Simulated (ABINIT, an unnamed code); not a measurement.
# A GW chain in ABINIT: CsH (Fm-3m), part 2 of 2

Aim: the G0W0 gap of CsH (Fm-3m) on LDA, step by step.

ABINIT 10.8.3.22 (patched build); LDA and many-body steps on it, plane waves. Known limits of the many-body steps: not at the basis limit; no spin-orbit coupling.

So far. Step 2 (Ground state): The gap is direct, at (0.500, 0.000, 0.000). Step 3 (Bands along the symmetry lines): The gap is 1.956 eV, as in the run before at this level.

The database entry behind the starting cell differs from later determinations by our own check (0.1 to 0.3 % short, probably kX units), so it need not match the best structure at ambient conditions.

## Step 4: Empty states on the mesh, 4×4×4 mesh, 40 bands

Level of this step: DFT, LDA, plane waves, norm-conserving pseudopotentials (ABINIT).

The sums over transitions need many empty states on a uniform mesh; this step solves for them.

Input file run.abi:

```
acell 3*1.0 Angstrom
rprim 
  -0.000000000000 3.188000000000 3.188000000000
  3.188000000000 -0.000000000000 3.188000000000
  3.188000000000 3.188000000000 -0.000000000000
ntypat 2
znucl 55 1
natom 2
typat 1 2
xred 
  0.000000000000 0.000000000000 0.000000000000
  0.500000000000 0.500000000000 0.500000000000
pp_dirpath "pseudos"
pseudos "Cs.upf, H.upf"
ecut 31
ngkpt 4 4 4
nshiftk 1
shiftk 0 0 0
kptopt 1
chksymbreak 0
iscf -2
irdden 1
istwfk *1
nband 40
nbdbuf 4
tolwfr 1e-09
nstep 60
prtvol 0
indata_prefix "in"
outdata_prefix "out"
tmpdata_prefix "tmp"
```

Command:

```bash
$ abinit run.abi > log
```

Numbers of over 12 decimals in the logs are rounded to 6 here.

The log of the run:

```text
.Version 10.8.3.22 of ABINIT. v10.8.2 released Aug 2026.

 Symmetries : space group Fm -3 m (#225); Bravais cF (face-center cubic)
[... echo of the input left out ...]
== DATASET  1 ==================================================================
-   mpi_nproc: 1, omp_nthreads: -1 (-1 if OMP is not activated)

--- !DatasetInfo
iteration_state: {dtset: 1, }
dimensions: {natom: 2, nkpt: 8, mband: 40, nsppol: 1, nspinor: 1, nspden: 1, mpw: 3647, }
cutoff_energies: {ecut:  31.0, pawecutdg:  -1.0, }
electrons: {nelect:   1.00000000E+01, charge:   0.00000000E+00, occopt:   1.00000000E+00, tsmear:   1.00000000E-02, }

 Real(R)+Recip(G) space primitive vectors, cartesian coordinates (Bohr,Bohr^-1):
 R(1)=  0.0000000  6.0244469  6.0244469  G(1)= -0.0829952  0.0829952  0.0829952
 R(2)=  6.0244469  0.0000000  6.0244469  G(2)=  0.0829952 -0.0829952  0.0829952
 R(3)=  6.0244469  6.0244469  0.0000000  G(3)=  0.0829952  0.0829952 -0.0829952
 Unit cell volume ucvol=  4.3730207E+02 bohr^3
 Angles (23,13,12)=  6.00000000E+01  6.00000000E+01  6.00000000E+01 degrees

 getcut: wavevector=  0.0000  0.0000  0.0000  ngfft=  45  45  45
         ecut(hartree)=     31.000   => boxcut(ratio)=   2.06051

--- Pseudopotential description ------------------------------------------------
- Cs Generated using ONCVPSP code by D. R. Hamann
- 55.00000   9.00000  201201                  znucl, zion, pspdat
12 -1012 3 -1 2328                            pspcod,pspxc,lmax,lloc,mmax
     nproj     2     2     2     2
  pspatm : epsatm=   21.68725381
         --- l  ekb(1:nproj) -->
             0    6.247599    0.778427
             1    6.343167    0.797067
             2    3.778962    0.917083
[...]
pspatm: atomic psp has been read  and splines computed

- H Generated using ONCVPSP code by D. R. Hamann
-  1.00000   1.00000  180309                  znucl, zion, pspdat
12 -1012 1 -1 1180                            pspcod,pspxc,lmax,lloc,mmax
     nproj     2     1     0     0
  pspatm : epsatm=    0.35439867
         --- l  ekb(1:nproj) -->
[...]
1   -0.275071
 pspatm: atomic psp has been read  and splines computed

--------------------------------------------------------------------------------

================================================================================
 prteigrs : about to open file out_EIG
 Non-SCF case, kpt    1 (  0.00000  0.00000  0.00000), residuals and eigenvalues=
  2.68E-10  1.43E-10  5.51E-10  8.41E-10  4.65E-10  2.79E-10  3.25E-10  4.51E-10
  7.81E-10  2.71E-10  4.06E-10  3.21E-10  1.38E-10  2.05E-10  4.50E-10  2.03E-10
  6.59E-10  7.75E-10  3.17E-10  6.22E-10  7.13E-10  5.58E-10  1.53E-10  2.99E-10
[...]
-7.2637E-01 -2.2574E-01 -2.2574E-01 -2.2574E-01 -4.1780E-03  2.4858E-01
  2.4858E-01  2.4858E-01  2.7254E-01  3.1552E-01  3.1552E-01  3.5833E-01
  3.9728E-01  3.9728E-01  3.9728E-01  5.9317E-01  5.9317E-01  5.9317E-01
  6.6074E-01  6.6074E-01  6.6074E-01  6.8677E-01  7.7389E-01  7.7389E-01
  7.7389E-01  7.9049E-01  7.9049E-01  7.9049E-01  8.7067E-01  8.7067E-01
  8.7419E-01  1.0774E+00  1.0774E+00  1.0774E+00  1.1503E+00  1.1503E+00
  1.1620E+00  1.1952E+00  1.1952E+00  1.1952E+00
 prteigrs : prtvol=0 or 1, do not print more k-points.

--- !ResultsGS
iteration_state: {dtset: 1, }
comment   : Summary of ground state results
lattice_vectors:
- [ -0.0000000,   6.0244469,   6.0244469, ]
- [  6.0244469,  -0.0000000,   6.0244469, ]
- [  6.0244469,   6.0244469,  -0.0000000, ]
lattice_lengths: [   8.51985,    8.51985,    8.51985, ]
lattice_angles: [ 60.000,  60.000,  60.000, ] # degrees, (23, 13, 12)
lattice_volume:   4.3730207E+02
convergence: {deltae:  0.000E+00, res2:  0.000E+00, residm:  9.927E-10, diffor:  0.000E+00, }
etotal    :  -2.40269342E+01
entropy   :   0.00000000E+00
fermie    :   6.42267460E-02
cartesian_stress_tensor: null
pressure_GPa: null
xred      :
- [  0.0000E+00,   0.0000E+00,   0.0000E+00, Cs]
- [  5.0000E-01,   5.0000E-01,   5.0000E-01,  H]
cartesian_forces: null
force_length_stats: {min: null, max: null, mean: null, }

 Integrated electronic density in atomic spheres:
 ------------------------------------------------
 Atom  Sphere_radius  Integrated_density
[...]
================================================================================

 ----iterations are completed or convergence reached----

 Mean square residual over all n,k,spin=   50.086E-11; max=  99.274E-11
 reduced coordinates (array xred) for    2 atoms
       0.000000000000      0.000000000000      0.000000000000
       0.500000000000      0.500000000000      0.500000000000

 cartesian coordinates (angstrom) at end:
    1      0.000000     0.000000     0.000000
    2      3.188000     3.188000     3.188000
 length scales=  1.889726125908  1.889726125908  1.889726125908 bohr
              =  1.000000000000  1.000000000000  1.000000000000 angstroms
 prteigrs : about to open file out_EIG
 Eigenvalues (hartree) for nkpt=   8  k points:
 kpt#   1, nband= 40, wtk=  0.01563, kpt=  0.0000  0.0000  0.0000 (reduced coord)
[...]
0.77389    0.79049    0.79049    0.79049    0.87067    0.87067    0.87419    1.07738
   1.07738    1.07738    1.15030    1.15030    1.16195    1.19516    1.19516    1.19516
 prteigrs : prtvol=0 or 1, do not print more k-points.

== END DATASET(S) ==============================================================
================================================================================

 -outvars: echo values of variables after computation  --------
            nband          40
             nkpt           8
          spgroup         225
 [... the other variables as echoed above ...]

 Calculation completed.
```

Numbers from this step:

| Item | Value |
| --- | --- |
| gap | 1.956 eV |
| k of the valence top | 0.5, 0, 0 |
| k of the conduction bottom | 0.5, 0, 0 |
| least direct gap | 1.956 eV |
| k points computed | 8 |
| lowest point of the top converged band, above the valence top | 25.21 eV |

On this mesh the gap is 1.956 eV.

## Step 5: Screening, 4×4×4 mesh, 36 bands, screening to 98 eV

The RPA dielectric matrix is built and inverted for each q.

This step: RPA screening on LDA, plane waves, norm-conserving pseudopotentials.

run.abi: that of step 4 with these lines changed.

```diff
@@ -20,10 +20,11 @@
 chksymbreak 0
-iscf -2
-irdden 1
 istwfk *1
-nband 40
-nbdbuf 4
-tolwfr 1e-09
-nstep 60
-prtvol 0
+occopt 1
+irdwfk 1
+optdriver 3
+nband 36
+ecuteps 3.6
+inclvkb 2
+awtr 1
+symchi 1
 indata_prefix "in"
```

Command:

```bash
$ abinit run.abi > log
```

The log of the run:

```text
.Version 10.8.3.22 of ABINIT. v10.8.2 released Aug 2026.

 Symmetries : space group Fm -3 m (#225); Bravais cF (face-center cubic)
[... echo of the input left out ...]
== DATASET  1 ==================================================================
-   mpi_nproc: 1, omp_nthreads: -1 (-1 if OMP is not activated)

--- !DatasetInfo
iteration_state: {dtset: 1, }
dimensions: {natom: 2, nkpt: 8, mband: 36, nsppol: 1, nspinor: 1, nspden: 1, mpw: 3647, }
cutoff_energies: {ecut:  31.0, pawecutdg:  -1.0, }
electrons: {nelect:   1.00000000E+01, charge:   0.00000000E+00, occopt:   1.00000000E+00, tsmear:   1.00000000E-02, }

 SCREENING: Calculation of the susceptibility and dielectric matrices

 Based on a program developped by R.W. Godby, V. Olevano, G. Onida, and L. Reining.
 Incorporated in ABINIT by V. Olevano, G.-M. Rignanese, and M. Torrent.
.Using double precision arithmetic ; gwpc =  8

[... cell and pseudopotentials left out ...]
--------------------------------------------------------------------------------

 ==== K-mesh for the wavefunctions ====
 Number of points in the irreducible wedge :     8
[... list of points left out ...]
 Together with 48 symmetry operations and time-reversal symmetry
 yields    64 points in the full Brillouin Zone.

 ==== Q-mesh for the screening function ====
 Number of points in the irreducible wedge :     8
[... list of points left out ...]
 Together with 48 symmetry operations and time-reversal symmetry
 yields    64 points in the full Brillouin Zone.

 setmesh: FFT mesh size selected  =    30x   30x   30
          total number of points  =        27000

 vcoul_init : cutoff-mode = AUXILIARY_FUNCTION
 q-points for optical limit:   1
     1)      0.000010    0.000020    0.000030

- screening: taking advantage of time-reversal symmetry
- Maximum band index for partially occupied states nbvw = 5
- Remaining bands to be divided among processors   nbcw = 31
- Number of bands treated by each node ~31

 Number of electrons calculated from density =   10.0000; Expected =   10.0000
 average of density, n =  0.022867
 r_s =    2.1856
 omega_plasma =   14.5870 [eV]

 calculating chi0 at frequencies [eV] :
  1    0.000000E+00    0.000000E+00
  2    0.000000E+00    1.458696E+01

--------------------------------------------------------------------------------
  q-point number  1        q = ( 0.000000, 0.000000, 0.000000) [r.l.u.]
--------------------------------------------------------------------------------
[... chi0 elements left out ...]
 For q-point:  0.000010 0.000020 0.000030
  dielectric constant =   3.2406
  dielectric constant without local fields =   3.7552

  Average fulfillment of the sum rule on Im[epsilon] for q-point    1 :     60.83  [%]
[... wings left out ...]
  q-point number  2        q = ( 0.250000, 0.000000, 0.000000) [r.l.u.]
--------------------------------------------------------------------------------
[... chi0 elements left out ...]
  Average fulfillment of the sum rule on Im[epsilon] for q-point    2 :     89.45  [%]

 [... 6 further q-points ...]
```

This step gave:

```yaml
eps_infinity_with_local_fields_on_this_mesh_along_the_program_s_q_direction: 3.241
the_same_without_local_fields: 3.755
plasma_frequency: 14.59 eV
plane_waves_in_the_screening_matrix: 137
```

Local fields lower ε∞ by 14 %.

## Step 6: Self-energy, 4×4×4 mesh, 36 bands, screening to 98 eV

The self-energy is evaluated for the states that the input lists, and the levels follow from it, in one-shot runs by the linearised quasiparticle equation.

This step: G0W0 on LDA, plane waves, norm-conserving pseudopotentials.

run.abi: that of step 5 with these lines changed.

```diff
@@ -23,8 +23,17 @@
 irdwfk 1
-optdriver 3
+optdriver 4
 nband 36
+gwcalctyp 0
+ecutsigx 31
+symsigma 1
+nkptgw 2
+kptgw 
+  0.5000000000 0.0000000000 0.0000000000
+  0.0000000000 0.0000000000 0.0000000000
+bdgw 
+  3 8
+  2 8
 ecuteps 3.6
-inclvkb 2
-awtr 1
-symchi 1
+irdscr 1
+ppmodel 1
 indata_prefix "in"
```

Command:

```bash
$ abinit run.abi > log
```

The log of the run:

```text
.Version 10.8.3.22 of ABINIT. v10.8.2 released Aug 2026.

 Symmetries : space group Fm -3 m (#225); Bravais cF (face-center cubic)
[... echo of the input left out ...]
== DATASET  1 ==================================================================
-   mpi_nproc: 1, omp_nthreads: -1 (-1 if OMP is not activated)

--- !DatasetInfo
iteration_state: {dtset: 1, }
dimensions: {natom: 2, nkpt: 8, mband: 36, nsppol: 1, nspinor: 1, nspden: 1, mpw: 3647, }
cutoff_energies: {ecut:  31.0, pawecutdg:  -1.0, }
electrons: {nelect:   1.00000000E+01, charge:   0.00000000E+00, occopt:   1.00000000E+00, tsmear:   1.00000000E-02, }

 SIGMA: Calculation of the GW corrections

 Based on a program developped by R.W. Godby, V. Olevano, G. Onida, and L. Reining.
 Incorporated in ABINIT by V. Olevano, G.-M. Rignanese, and M. Torrent.
.Using double precision arithmetic ; gwpc =  8

[... cell and pseudopotentials left out ...]
--------------------------------------------------------------------------------

 ==== K-mesh for the wavefunctions ====
 Number of points in the irreducible wedge :     8
[... list of points left out ...]
 Together with 48 symmetry operations and time-reversal symmetry
 yields    64 points in the full Brillouin Zone.

 ==== Q-mesh for screening function ====
 Number of points in the irreducible wedge :     8
[... list of points left out ...]
 Together with 48 symmetry operations and time-reversal symmetry
 yields    64 points in the full Brillouin Zone.

 vcoul_init : cutoff-mode = AUXILIARY_FUNCTION
 q-points for optical limit:   1
     1)      0.000010    0.000020    0.000030
 setmesh: FFT mesh size selected  =    45x   45x   45
          total number of points  =        91125

 Number of electrons calculated from density =   10.0000; Expected =   10.0000
 average of density, n =  0.022867
 r_s =    2.1856
 omega_plasma =   14.5870 [eV]

 === KS Band Gaps ===
  >>>> For spin  1
   Minimum direct gap =   1.9563 [eV], located at k-point      :   0.5000  0.0000  0.0000
   Fundamental gap    =   1.9563 [eV], Top of valence bands at :   0.5000  0.0000  0.0000
                                       Bottom of conduction at :   0.5000  0.0000  0.0000
 SIGMA fundamental parameters:
 PLASMON POLE MODEL  1
 number of plane-waves for SigmaX                 3647
 number of plane-waves for SigmaC and W            137
 number of plane-waves for wavefunctions          3647
 number of bands                                    36
 number of independent spin polarizations            1
 number of spinorial components                      1
 number of k-points in IBZ                           8
 number of q-points in IBZ                           8
 number of symmetry operations                      48
 number of k-points in BZ                           64
 number of q-points in BZ                           64
 number of frequencies for dSigma/dE                 9
 frequency step for dSigma/dE [eV]                0.25
 number of omega for Sigma on real axis              0
 max omega for Sigma on real axis  [eV]           0.00
 zcut for avoiding poles [eV]                     0.10

 EPSILON^-1 parameters (SCR file):
 dimension of the eps^-1 matrix on file            137
 dimension of the eps^-1 matrix used               137
 number of plane-waves for wavefunctions          3647
 number of bands                                    36
 number of q-points in IBZ                           8
 number of frequencies                               2
 number of real frequencies                          1
 number of imag frequencies                          1

 matrix elements of self-energy operator (all in [eV])

 Perturbative Calculation

--- !SelfEnergy_ee
iteration_state: {dtset: 1, }
kpoint     : [   0.500,    0.000,    0.000, ]
spin       : 1
KS_gap     :    1.956
QP_gap     :    3.983
Delta_QP_KS:    2.026
data: !SigmaeeData |
     Band     E0 <VxcDFT>   SigX SigC(E0)      Z dSigC/dE  Sig(E)    E-E0       E
        3  -6.239 -12.949 -17.428   2.686   0.784  -0.276 -14.354  -1.405  -7.645
        4  -6.239 -12.949 -17.428   2.686   0.784  -0.276 -14.354  -1.405  -7.645
        5   1.748 -10.145 -13.340   1.910   0.778  -0.286 -11.144  -1.000   0.748
        6   3.704  -6.808  -2.820  -2.757   0.834  -0.199  -5.781   1.027   4.731
        7   6.327  -8.086  -3.583  -2.886   0.824  -0.213  -6.753   1.333   7.661
        8   6.327  -8.086  -3.583  -2.886   0.824  -0.213  -6.753   1.333   7.661

--- !SelfEnergy_ee
iteration_state: {dtset: 1, }
kpoint     : [   0.000,    0.000,    0.000, ]
spin       : 1
KS_gap     :    6.878
QP_gap     :    9.351
Delta_QP_KS:    2.473
data: !SigmaeeData |
     Band     E0 <VxcDFT>   SigX SigC(E0)      Z dSigC/dE  Sig(E)    E-E0       E
        2  -6.143 -13.045 -17.504   2.675   0.784  -0.275 -14.445  -1.399  -7.542
        3  -6.143 -13.045 -17.504   2.675   0.784  -0.275 -14.445  -1.399  -7.542
        4  -6.143 -13.045 -17.504   2.675   0.784  -0.275 -14.445  -1.399  -7.542
        5  -0.114  -8.411 -11.824   2.002   0.773  -0.294  -9.502  -1.091  -1.205
        6   6.764  -8.085  -3.323  -3.076   0.820  -0.219  -6.703   1.382   8.146
        7   6.764  -8.085  -3.323  -3.076   0.820  -0.219  -6.703   1.382   8.146
        8   6.764  -8.085  -3.323  -3.076   0.820  -0.219  -6.703   1.382   8.146

== END DATASET(S) ==============================================================
================================================================================

 -outvars: echo values of variables after computation  --------
           etotal      0.0000000000E+00
            nband          36
             nkpt           8
          spgroup         225
 [... the other variables as echoed above ...]

 Calculation completed.
```

Numbers from this step:

* G0W0 gap on the points computed: 3.983 eV
* starting gap on the mesh: 1.956 eV
* k of the valence top: 0.5, 0, 0
* k of the conduction bottom: 0.5, 0, 0
* Z at the valence top: 0.778
* Z at the conduction bottom: 0.834
* least direct G0W0 gap on the computed points: 3.983 eV

The gap on the mesh goes from 1.96 eV to 3.98 eV, a correction of +2.03 eV.

Limits: finite bands, cutoff and mesh; no spin-orbit coupling. v1 is the top filled band, c1 the lowest empty one. Levels before and after the correction, in eV, zero at the valence-band top of each column:

|  | conduction bottom | valence top |
| --- | --- | --- |
| Kohn-Sham | 1.96 | 0.00 |
| G0W0 | 3.98 | 0.00 |

|  | level | energy (eV) |
| --- | --- | --- |
| Kohn-Sham | (0.5 0 0) v3-v2 | -7.987 |
| Kohn-Sham | (0.5 0 0) v1 | 0.000 |
| Kohn-Sham | (0.5 0 0) c1 | 1.956 |
| Kohn-Sham | (0.5 0 0) c2-c3 | 4.579 |
| G0W0 | (0.5 0 0) v3-v2 | -8.393 |
| G0W0 | (0.5 0 0) v1 | 0.000 |
| G0W0 | (0.5 0 0) c1 | 3.983 |
| G0W0 | (0.5 0 0) c2-c3 | 6.913 |

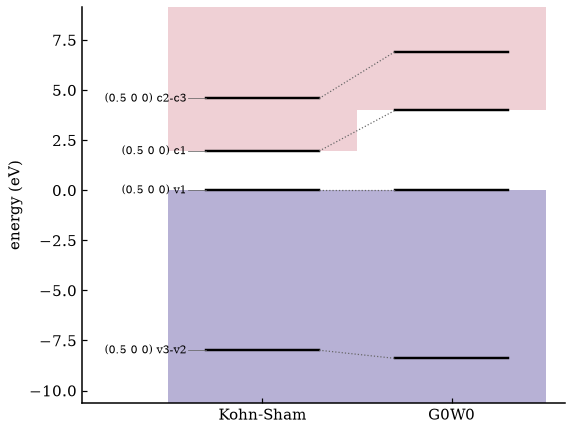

Levels before and after the correction. Shaded: valence and conduction bands.

## Step 8: What came out

| Property | Result |
| --- | --- |
| LDA gap | 1.96 eV, direct |
| G0W0 gap on the mesh | 3.98 eV |
| GW settings | 4×4×4 mesh, 36 bands, screening to 98 eV, Godby-Needs plasmon pole |
| known limits | not at the basis limit; no spin-orbit coupling |

G0W0 moves the gap on the mesh from 1.96 eV to 3.98 eV (+2.03 eV), with Z of 0.78 and 0.83 at the edges. Local fields lower the RPA ε∞ on this mesh from 3.76 to 3.24. Only 2 of the mesh's irreducible points were corrected, so a valley elsewhere could overtake. The dearest step here is «bands along the symmetry lines». Bands and cutoff are finite, so the gap is not at the basis limit. The miss can reach some tenths of an eV and take either sign; the mesh is an error of its own. In the G0W0 run levels were corrected at 2 k points alone, so a gap called «on the mesh» is the least over those, and an edge elsewhere would be missed. The many-body steps are scalar-relativistic: spin-orbit coupling is not in them.

[Paths, hosts, dates, memory and timing lines, banners, echoed tables and standing remarks are left out of the program output.]

[Logs are printed without paths, hosts, clocks, repeated set-up lines and the standing remarks that a program may print on its own settings, such as how far it seeks lower states.]

[Runs of the session that timed out or met a known fault of the program may be left out.]

[Hosts, paths, dates, database ids (printed as entryN), source tags and the programs' standing remarks are cut or masked in the printed files.]

[G0W0 gaps are taken among the corrected bands and points alone; a level outside them can change the order at an edge.]

[Where the unnamed code stands beside ABINIT at settings called matched, ABINIT's density can come from a denser mesh and the files from another edition; pairs whose starting gaps differed by over 0.03 eV were left out, so agreement reads better than it is.]
